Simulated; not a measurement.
# The band structure of Cu₂O

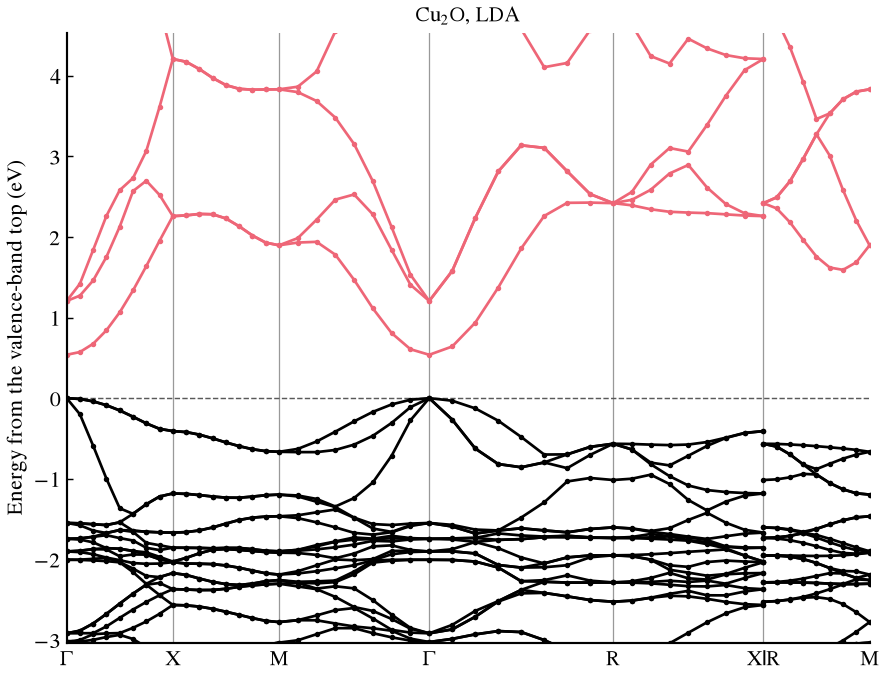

Cuprite (Cu₂O) in the cubic space group Pn3̄m; a = 4.260 Å. These bands were taken from an LDA calculation by the program (a plane-wave cutoff of 420 eV and 8 × 8 × 8 k-points). Dots are the computed points. Zero is the top of the valence band.

Both band edges lie at Γ on this path. The gap is 0.54 eV and direct on this path, to within 0.01 eV. Gaps from LDA tend to fall short of measured ones, often by a third or more.

What the underlying runs cost (LDA, Cu2O, 6 atoms, k-mesh 8×8×8, cutoff 420 eV), all on 4 threads of Arm Neoverse V1, shared host:

| run | dense mesh | wall time |
| --- | --- | --- |
| SCF | – | 3.4 s |
| SCF, dense-mesh levels and bands, from a saved state | 10×10×10 | 5.5 s |
